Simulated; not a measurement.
**Molecular dynamics, with input and output: C$_{13}$H$_{11}$IO$_{3}$S (part 1 of 4)**

System: C$_{13}$H$_{11}$IO$_{3}$S (dibenziodolium mesylate), SMILES CS(=O)(=O)[O-].c1ccc2c(c1)[I+]c1ccccc1-2.
Method: RKS revPBE-d4/def2-SVP.

The geometry comes from this level: PBE-D4/def2-SVP.

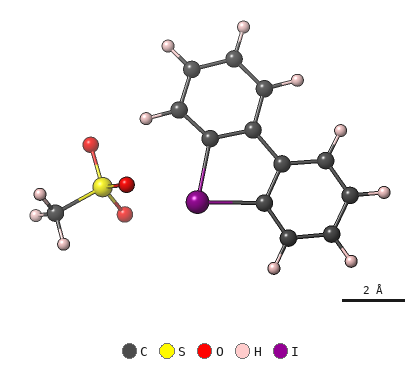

The structure as given in the input (ball-and-stick view, seen at a tilt). Bond lengths as drawn: C–C 1.39 to 1.47 Å, C–H 1.10 to 1.11 Å, C–I 2.14 to 2.16 Å, C–S 1.81 Å and O–S 1.49 to 1.58 Å.

**Input file**
```yaml
crystal:
  periodic: [false, false, false]
  atoms:
    - {symbol: C, position_ang: [-5.173321, 0.735361, -1.316392]}
    - {symbol: S, position_ang: [-3.385955, 0.615935, -1.545592]}
    - {symbol: O, position_ang: [-2.980610, 1.763264, -2.400075]}
    - {symbol: O, position_ang: [-2.865568, 0.823221, -0.069285]}
    - {symbol: O, position_ang: [-3.078106, -0.758612, -2.018462]}
    - {symbol: H, position_ang: [-5.634405, 0.627397, -2.315382]}
    - {symbol: H, position_ang: [-5.496000, -0.080730, -0.645044]}
    - {symbol: H, position_ang: [-5.403911, 1.725603, -0.883801]}
    - {symbol: C, position_ang: [0.930129, 2.650258, -1.392218]}
    - {symbol: C, position_ang: [2.271707, 2.342425, -1.108122]}
    - {symbol: C, position_ang: [2.597742, 1.214715, -0.347331]}
    - {symbol: C, position_ang: [1.585240, 0.366239, 0.154531]}
    - {symbol: C, position_ang: [0.256422, 0.731688, -0.151352]}
    - {symbol: C, position_ang: [-0.110378, 1.838431, -0.908465]}
    - {symbol: I, position_ang: [-1.170693, -0.638337, 0.667601]}
    - {symbol: C, position_ang: [0.657303, -1.569669, 1.333967]}
    - {symbol: C, position_ang: [0.727205, -2.749055, 2.080975]}
    - {symbol: C, position_ang: [1.990349, -3.235312, 2.454818]}
    - {symbol: C, position_ang: [3.153529, -2.538482, 2.080029]}
    - {symbol: C, position_ang: [3.068352, -1.358736, 1.331997]}
    - {symbol: C, position_ang: [1.808940, -0.851688, 0.943833]}
    - {symbol: H, position_ang: [0.675497, 3.529127, -2.002981]}
    - {symbol: H, position_ang: [3.075521, 2.987879, -1.492481]}
    - {symbol: H, position_ang: [3.651553, 0.978139, -0.138861]}
    - {symbol: H, position_ang: [-1.162123, 2.059172, -1.148695]}
    - {symbol: H, position_ang: [-0.183496, -3.294418, 2.373746]}
    - {symbol: H, position_ang: [2.066637, -4.163243, 3.041389]}
    - {symbol: H, position_ang: [4.140661, -2.923906, 2.375716]}
    - {symbol: H, position_ang: [3.987770, -0.826646, 1.045937]}
basis:
  gaussian: {orbitals: def2-SVP}
hamiltonian: {xc: {name: revPBE}, dispersion: d4}
md: {timestep: 1 fs, n_steps: 25, ensemble: nve, temperature: 700, initial_velocities: maxwell_boltzmann, seed: 28}
scf: {omitted_lower_state_checks: [starts]}
```

Run as:
```bash
dft run in.yaml --threads 2 --pin off --events-out ev --progress --plain --max-ram 20480MiB --backend cuda --devices 0, --max-vram 18GiB
```

**The program's output**
```
Functional definition: revPBE
  name "revPBE"
  cite "Zhang & Yang, Phys. Rev. Lett. 80, 890 (1998) doi:10.1103/PhysRevLett.80.890"
  cite "Perdew, Burke & Ernzerhof, Phys. Rev. Lett. 77, 3865 (1996) doi:10.1103/PhysRevLett.77.3865"
  parameter kappa = 1.245
  parameter beta = 0.06672455060314922
  exchange = pbe_x(kappa = kappa, mu = beta*pi^2/3)
  correlation = pbe_c(beta = beta)
these checks for a lower state are left out or cut short: starts
3642 factors; their error is unknown
mean field evaluation 1: about -38664.2267 eV, gradient 1.4e2 eV
mean field evaluation 2: about -38453.4646 eV, gradient 3.2e2 eV
mean field evaluation 4: about -38699.4823 eV, gradient 6.9e1 eV
mean field evaluation 8: about -38710.2960 eV, gradient 1.3e0 eV
mean field evaluation 16: about -38710.0952 eV, gradient 5.8e-2 eV
mean field -38710.09521896 eV, -1422.5697606520 hartree, gradient 2.6e-5 eV, S^2 0.000000; 0 other end points of the search recorded, 0 dependent functions left out
the calculation of the forces begins
reference -38710.09528745 eV, -1422.5697631686 hartree; 77, 77 occupied and 246, 246 virtual orbitals, 3642 factors
md step     0: t =     0.00 fs  T =   700.0 K  F+E_penalty+E_count = -38713.71846849 eV  E_kin = 2.443014 eV  conserved = -38711.27545451 eV  (38 SCF iters)
these checks for a lower state are left out or cut short: starts, cluster_reference, orbital_swaps, neighbouring_geometries, increment
3642 factors; their error is unknown
mean field evaluation 32: about -38709.9584 eV, gradient 2.2e-5 eV
mean field -38709.95838911 eV, -1422.5647322474 hartree, gradient 2.2e-5 eV, S^2 0.000000; 0 other end points of the search recorded, 0 dependent functions left out
the calculation of the forces begins
reference -38709.95845771 eV, -1422.5647347685 hartree; 77, 77 occupied and 246, 246 virtual orbitals, 3642 factors
md step     1: t =     1.00 fs  T =   662.7 K  F+E_penalty+E_count = -38713.58092694 eV  E_kin = 2.312982 eV  conserved = -38711.26794489 eV  (35 SCF iters, 5 dispersion substeps)
[... from here on the SCF iterations and repeated set-up lines of each step are left out, up to the last step ...]
md step     2: t =     2.00 fs  T =   578.3 K  F+E_penalty+E_count = -38713.27486577 eV  E_kin = 2.018107 eV  conserved = -38711.25675843 eV  (35 SCF iters, 5 dispersion substeps)
md step     3: t =     3.00 fs  T =   492.2 K  F+E_penalty+E_count = -38712.96883974 eV  E_kin = 1.717761 eV  conserved = -38711.25107842 eV  (35 SCF iters, 5 dispersion substeps)
md step     4: t =     4.00 fs  T =   430.1 K  F+E_penalty+E_count = -38712.75328436 eV  E_kin = 1.500892 eV  conserved = -38711.25239266 eV  (35 SCF iters, 5 dispersion substeps)
md step     5: t =     5.00 fs  T =   388.2 K  F+E_penalty+E_count = -38712.61154581 eV  E_kin = 1.354838 eV  conserved = -38711.25670806 eV  (35 SCF iters, 5 dispersion substeps)
md step     6: t =     6.00 fs  T =   349.6 K  F+E_penalty+E_count = -38712.47947829 eV  E_kin = 1.220244 eV  conserved = -38711.25923421 eV  (35 SCF iters, 5 dispersion substeps)
md step     7: t =     7.00 fs  T =   307.9 K  F+E_penalty+E_count = -38712.32860900 eV  E_kin = 1.074612 eV  conserved = -38711.25399748 eV  (35 SCF iters, 5 dispersion substeps)
md step     8: t =     8.00 fs  T =   286.8 K  F+E_penalty+E_count = -38712.24615576 eV  E_kin = 1.000894 eV  conserved = -38711.24526142 eV  (36 SCF iters, 5 dispersion substeps)
md step     9: t =     9.00 fs  T =   314.6 K  F+E_penalty+E_count = -38712.34936047 eV  E_kin = 1.097850 eV  conserved = -38711.25151043 eV  (36 SCF iters, 5 dispersion substeps)
md step    10: t =    10.00 fs  T =   367.0 K  F+E_penalty+E_count = -38712.54639524 eV  E_kin = 1.280908 eV  conserved = -38711.26548692 eV  (37 SCF iters, 5 dispersion substeps)
md step    11: t =    11.00 fs  T =   391.3 K  F+E_penalty+E_count = -38712.63312536 eV  E_kin = 1.365714 eV  conserved = -38711.26741152 eV  (36 SCF iters, 5 dispersion substeps)
md step    12: t =    12.00 fs  T =   374.7 K  F+E_penalty+E_count = -38712.56715555 eV  E_kin = 1.307847 eV  conserved = -38711.25930874 eV  (36 SCF iters, 5 dispersion substeps)
md step    13: t =    13.00 fs  T =   346.5 K  F+E_penalty+E_count = -38712.46150520 eV  E_kin = 1.209382 eV  conserved = -38711.25212293 eV  (35 SCF iters, 5 dispersion substeps)
md step    14: t =    14.00 fs  T =   335.7 K  F+E_penalty+E_count = -38712.42372742 eV  E_kin = 1.171567 eV  conserved = -38711.25216084 eV  (36 SCF iters, 5 dispersion substeps)
md step    15: t =    15.00 fs  T =   343.8 K  F+E_penalty+E_count = -38712.45680928 eV  E_kin = 1.199798 eV  conserved = -38711.25701176 eV  (36 SCF iters, 5 dispersion substeps)
md step    16: t =    16.00 fs  T =   351.4 K  F+E_penalty+E_count = -38712.48806273 eV  E_kin = 1.226310 eV  conserved = -38711.26175244 eV  (36 SCF iters, 5 dispersion substeps)
md step    17: t =    17.00 fs  T =   339.7 K  F+E_penalty+E_count = -38712.44750857 eV  E_kin = 1.185623 eV  conserved = -38711.26188520 eV  (36 SCF iters, 5 dispersion substeps)
md step    18: t =    18.00 fs  T =   312.5 K  F+E_penalty+E_count = -38712.34418200 eV  E_kin = 1.090612 eV  conserved = -38711.25357044 eV  (36 SCF iters, 5 dispersion substeps)
md step    19: t =    19.00 fs  T =   303.4 K  F+E_penalty+E_count = -38712.30563947 eV  E_kin = 1.058882 eV  conserved = -38711.24675758 eV  (36 SCF iters, 5 dispersion substeps)
md step    20: t =    20.00 fs  T =   333.8 K  F+E_penalty+E_count = -38712.42105031 eV  E_kin = 1.164831 eV  conserved = -38711.25621891 eV  (35 SCF iters, 5 dispersion substeps)
md step    21: t =    21.00 fs  T =   370.4 K  F+E_penalty+E_count = -38712.55910304 eV  E_kin = 1.292578 eV  conserved = -38711.26652475 eV  (37 SCF iters, 5 dispersion substeps)
md step    22: t =    22.00 fs  T =   373.8 K  F+E_penalty+E_count = -38712.56799607 eV  E_kin = 1.304441 eV  conserved = -38711.26355486 eV  (35 SCF iters, 5 dispersion substeps)
md step    23: t =    23.00 fs  T =   351.5 K  F+E_penalty+E_count = -38712.48139775 eV  E_kin = 1.226689 eV  conserved = -38711.25470855 eV  (36 SCF iters, 5 dispersion substeps)
md step    24: t =    24.00 fs  T =   337.2 K  F+E_penalty+E_count = -38712.42782135 eV  E_kin = 1.176928 eV  conserved = -38711.25089298 eV  (36 SCF iters, 5 dispersion substeps)
these checks for a lower state are left out or cut short: starts, cluster_reference, orbital_swaps, neighbouring_geometries, increment
3642 factors; their error is unknown
mean field -38708.90548223 eV, -1422.5260386335 hartree, gradient 2.5e-5 eV, S^2 0.000000; 0 other end points of the search recorded, 0 dependent functions left out
the calculation of the forces begins
reference -38708.90555175 eV, -1422.5260411882 hartree; 77, 77 occupied and 246, 246 virtual orbitals, 3642 factors
these checks for a lower state are left out or cut short: starts
3642 factors; their error is unknown
mean field -38708.90548223 eV, -1422.5260386335 hartree, gradient 3.1e-5 eV, S^2 0.000000; 0 other end points of the search recorded, 0 dependent functions left out
the calculation of the forces begins
reference -38708.90555175 eV, -1422.5260411882 hartree; 77, 77 occupied and 246, 246 virtual orbitals, 3642 factors
md step    25: t =    25.00 fs  T =   347.9 K  F+E_penalty+E_count = -38712.46823501 eV  E_kin = 1.214162 eV  conserved = -38711.25407277 eV  (16 SCF iters, 5 dispersion substeps)
```

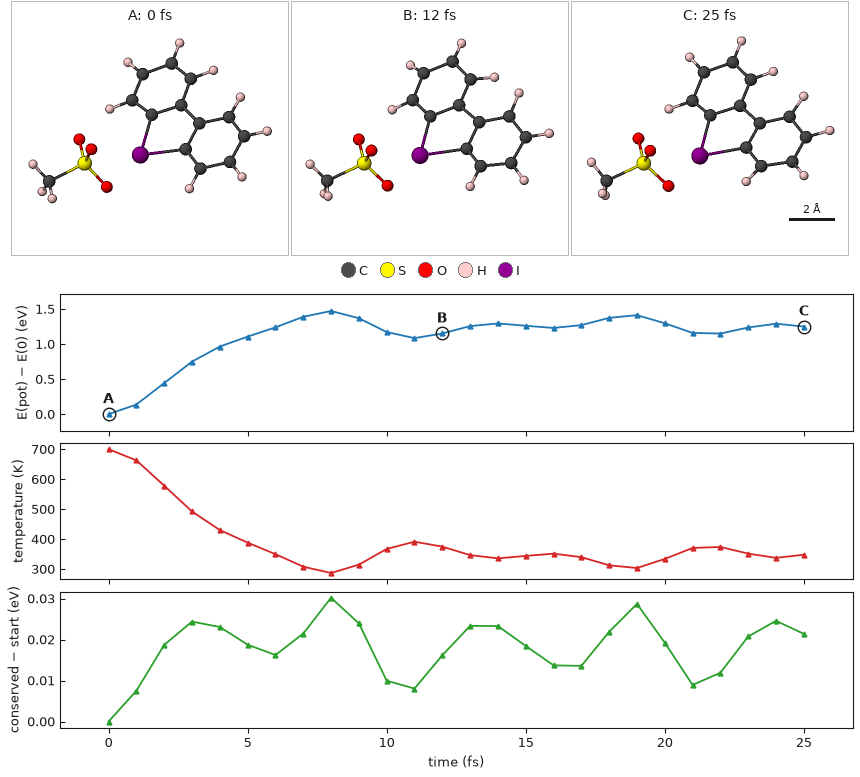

Frames of the molecular dynamics (ball-and-stick, seen at a tilt) above the curves, on which the letters mark them. The trajectory kept here has 26 frames over 25 fs. The temperature starts at 700 K, ranges from 287 to 700 K and averages 342 K over the second half. The potential energy ends 1.250 eV above its first value. The conserved quantity stays within 0.03 eV. After an unweighted best fit of the last frame on the first, the root-mean-square displacement is 0.23 Å, and H8 has moved furthest (0.58 Å).

```
Total energy: -38712.46830453 eV, -1422.6569699380 hartree
Atom 0 at    -5.245061     0.846625    -1.589937 Å, force     0.053244    -1.382741     0.884195 eV/Å
Atom 1 at    -3.413839     0.641185    -1.560744 Å, force     1.339354    -0.287290    -1.596592 eV/Å
Atom 2 at    -2.991158     1.827701    -2.459907 Å, force    -0.312562    -1.729090     1.449687 eV/Å
Atom 3 at    -2.938256     0.795497    -0.068707 Å, force    -0.435828     0.681178     0.064860 eV/Å
Atom 4 at    -2.992622    -0.767887    -1.963641 Å, force    -0.838533     1.442691    -0.097991 eV/Å
Atom 5 at    -5.599597     0.437336    -2.559660 Å, force     0.121419    -0.028498     0.206076 eV/Å
Atom 6 at    -5.739769     0.348665    -0.695775 Å, force     0.456494     0.242085    -0.807461 eV/Å
Atom 7 at    -5.384323     1.913494    -1.562387 Å, force    -0.212292     0.966664     0.095093 eV/Å
Atom 8 at     1.022040     2.698316    -1.386924 Å, force    -1.550408    -0.474181     0.229740 eV/Å
Atom 9 at     2.336941     2.362141    -1.041118 Å, force    -0.308372     1.454788    -1.201330 eV/Å
Atom 10 at     2.589045     1.195521    -0.401261 Å, force    -0.107257    -1.997243     2.027049 eV/Å
Atom 11 at     1.538717     0.372305     0.146216 Å, force     0.704948     0.502400    -1.123075 eV/Å
Atom 12 at     0.192212     0.751586    -0.193930 Å, force     1.123892    -0.474840     0.061170 eV/Å
Atom 13 at    -0.106622     1.831459    -1.037183 Å, force     0.096390     1.245210     0.156131 eV/Å
Atom 14 at    -1.207587    -0.673432     0.732982 Å, force     0.795602     0.515096    -0.426615 eV/Å
Atom 15 at     0.732657    -1.523058     1.375330 Å, force    -1.366997    -1.914629     1.346886 eV/Å
Atom 16 at     0.825449    -2.690745     2.218165 Å, force    -0.042220     1.561910    -1.401374 eV/Å
Atom 17 at     2.111570    -3.268048     2.363423 Å, force    -1.857002    -1.190205     1.959827 eV/Å
Atom 18 at     3.227827    -2.595935     1.918441 Å, force     1.654447     0.623351    -0.488308 eV/Å
Atom 19 at     3.111177    -1.354897     1.318127 Å, force     1.859733     1.333918    -1.806496 eV/Å
Atom 20 at     1.842818    -0.858534     0.909135 Å, force     0.390850     1.476606    -0.114767 eV/Å
Atom 21 at     0.854751     3.675279    -1.880811 Å, force    -0.305969    -0.368474    -0.100798 eV/Å
Atom 22 at     3.186012     3.014330    -1.328368 Å, force    -0.299940    -0.061034     0.002678 eV/Å
Atom 23 at     3.629499     0.947459    -0.157886 Å, force     0.054162    -0.243387     0.008894 eV/Å
Atom 24 at    -1.179097     2.104098    -1.336087 Å, force     1.211190    -0.345025     0.231225 eV/Å
Atom 25 at    -0.135077    -2.982707     2.676680 Å, force     0.445634    -0.730034     0.101991 eV/Å
Atom 26 at     2.189568    -4.160208     3.040381 Å, force     0.104440     0.314697    -0.640367 eV/Å
Atom 27 at     4.292281    -2.910073     1.961319 Å, force    -0.557020    -0.582383     0.575204 eV/Å
Atom 28 at     4.148002    -0.860124     1.019452 Å, force    -2.217399    -0.551540     0.404468 eV/Å
Dipole moment:     0.785861    -0.326239     0.934154 e Å
Checks for a lower state left out: starts
```

**Trajectory as extended XYZ (Å, eV, eV/Å), 26 frames, from step=0 to step=25**
```
29
Properties=species:S:1:pos:R:3:forces:R:3 step=0 time_fs=0.0 energy=-38713.71847 temperature=700.0
C    -5.1733    0.7354   -1.3164   -0.0790   0.0066   0.0151
S    -3.3860    0.6159   -1.5456    0.0369   0.0135   0.0338
O    -2.9806    1.7633   -2.4001    0.0167   0.1007  -0.0911
O    -2.8656    0.8232   -0.0693   -0.0130   0.0489   0.0828
O    -3.0781   -0.7586   -2.0185    0.0220  -0.1298  -0.0442
H    -5.6344    0.6274   -2.3154   -0.0017  -0.0001  -0.0009
H    -5.4960   -0.0807   -0.6450    0.0022   0.0049  -0.0022
H    -5.4039    1.7256   -0.8838    0.0025  -0.0077  -0.0025
C     0.9301    2.6503   -1.3922   -0.0325   0.0943  -0.0625
C     2.2717    2.3424   -1.1081    0.0848   0.0712  -0.0446
C     2.5977    1.2147   -0.3473    0.1223  -0.0523   0.0433
C     1.5852    0.3662    0.1545    0.0184  -0.0069   0.0073
C     0.2564    0.7317   -0.1514   -0.0503  -0.0520   0.0244
C    -0.1104    1.8384   -0.9085   -0.1856   0.0174  -0.0308
I    -1.1707   -0.6383    0.6676   -0.0382  -0.0386   0.0122
C     0.6573   -1.5697    1.3340   -0.0420   0.0358  -0.0319
C     0.7272   -2.7491    2.0810   -0.1107  -0.0489   0.0259
C     1.9903   -3.2353    2.4548    0.0079  -0.0993   0.0663
C     3.1535   -2.5385    2.0800    0.1057  -0.0432   0.0301
C     3.0684   -1.3587    1.3320    0.0957   0.0865  -0.0467
C     1.8089   -0.8517    0.9438    0.0113   0.0102  -0.0053
H     0.6755    3.5291   -2.0030    0.0019  -0.0037   0.0023
H     3.0755    2.9879   -1.4925   -0.0026  -0.0028   0.0015
H     3.6516    0.9781   -0.1389   -0.0263   0.0067  -0.0054
H    -1.1621    2.0592   -1.1487    0.0724  -0.0107   0.0241
H    -0.1835   -3.2944    2.3737    0.0073   0.0082  -0.0056
H     2.0666   -4.1632    3.0414    0.0001   0.0029  -0.0023
H     4.1407   -2.9239    2.3757   -0.0039   0.0011  -0.0003
H     3.9878   -0.8266    1.0459   -0.0222  -0.0129   0.0072
```

Cost: the run behind this (29 atoms in its input) took 2.3 min on one NVIDIA H100 GPU, with 2 threads of AMD EPYC 7R13. The host and GPU were shared, and the program was a development build.
